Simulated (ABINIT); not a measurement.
# How the atoms sit in NaF

Villiaumite (NaF) in the cubic space group Fm3̄m; a = 4.523 Å. The picture shows the structure after relaxing cell and atoms with LDA in ABINIT.

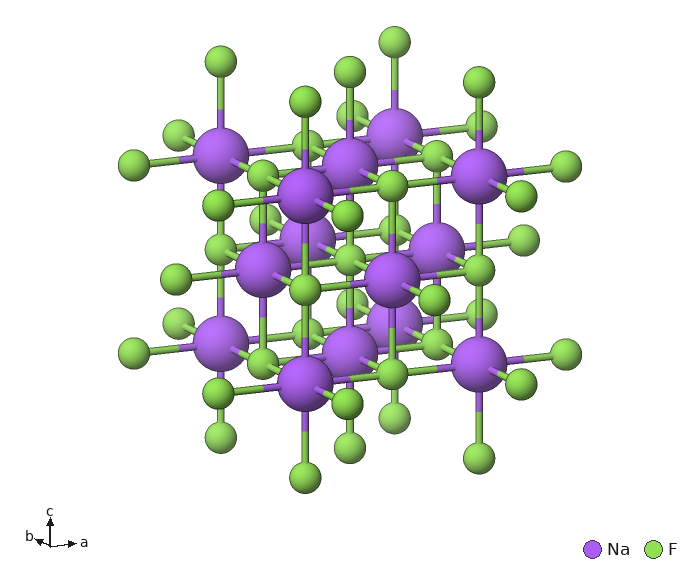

Atoms beyond the cell are drawn where they complete the neighbours of those inside.

Around each Na lie six F, at the corners of a regular octahedron, 2.26 Å away. The NaF₆ octahedra share edges and corners with one another. Each F is bound to six Na. The bonds link all atoms into one three-dimensional net.

The conventional cell holds 4 formula units in 92.5 Å³, which makes a density of 3.01 g/cm³.

Cost of the run (ABINIT, relax cell and atoms, LDA, NaF, 2 atoms, k-mesh 6×6×6, cutoff 544.2 eV): 9.4 s of wall time on 4 MPI ranks of Intel Xeon 6975P-C (Granite Rapids), shared host.
